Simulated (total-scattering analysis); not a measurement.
# Pair distribution function of aqueous CsCl, 5.9 mol/kg

The sample is aqueous CsCl, 5.9 mol/kg at 300 K, 964 atoms in a periodic box. The method: classical molecular dynamics, Joung-Cheatham ions (J. Phys. Chem. B 112, 9020 (2008)); SPC/E water (Berendsen, Grigera and Straatsma, J. Phys. Chem. 91, 6269 (1987)). The density is 1.59 g/cm³. All curves are averages over 12.5 ps.

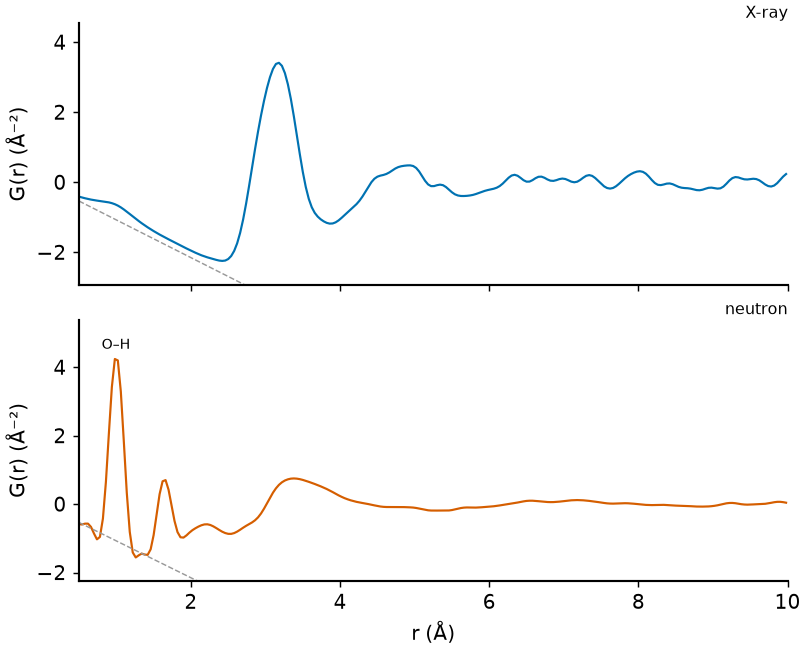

In the neutron curve the peak at 1.00 Å comes mainly from O–H pairs. X-rays bring out Cs–O (30 % of their weight at Q = 0, 2 % for neutrons), neutrons H–H (41 % against 1 %). Hydrogen is taken as deuterium. The dashed line is −4πρ₀r, with 0.0857 atoms per Å³; G(r) runs along it at small r, where there are no pairs. The curves include the broadening of a measurement up to Q = 25 Å⁻¹ with a Lorch window.

Values given without a source come from calculations.

Cost of the run (LAMMPS, dynamics of 21800 steps in all, Cs8H150Cl8O75, 964 atoms): 80 s of wall time on 1 thread of Arm Neoverse V1, shared host.
